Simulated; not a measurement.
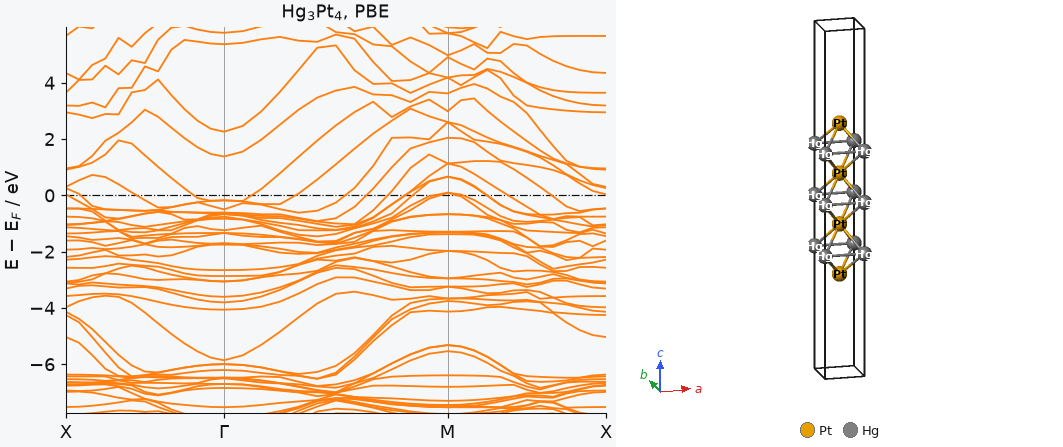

Band structure, beside the structure. Energies are counted from the Fermi level.

System: a (001) slab cut from HgPt (P4/mmm), of composition Hg3Pt4 (not the bulk's), ended by Pt planes, 7 atoms in the cell.

```
Pt Hg
1.0
     3.03045    0.00000    0.00000
     0.00000    3.03045    0.00000
     0.00000    0.00000   26.80022
Pt Hg
4 3
Direct
  0.50000 0.50000 0.28329
  0.50000 0.50000 0.42689
  0.50000 0.50000 0.57311
  0.50000 0.50000 0.71671
  0.00000 0.00000 0.35270
  0.00000 0.00000 0.50000
  0.00000 0.00000 0.64730
```

Level of theory: DFT PBE, scalar-relativistic, plane waves, PAW, no spin polarisation, 11×11×1 k mesh, Gaussian smearing of 0.1 eV.

Metal, semiconductor or insulator?

Answer. A metal: bands cross the Fermi level along this path.

On which lines of the path do bands cross the Fermi level?

Answer. Bands cross the Fermi level on every line of the path.

Spin-orbit coupling is left out, which matters for Hg and Pt.

The PBE single point behind this (7 atoms in its input) took 39 s (wall time) on 4 threads of Arm Neoverse V2, with a peak memory of 1.1 GiB. The command was `dft run input.yaml --threads 4 --pin off --max-ram 10240MiB --backend cpu --events-out ev --progress --plain --runs-dir out`. The host was shared, and the program was a development build.
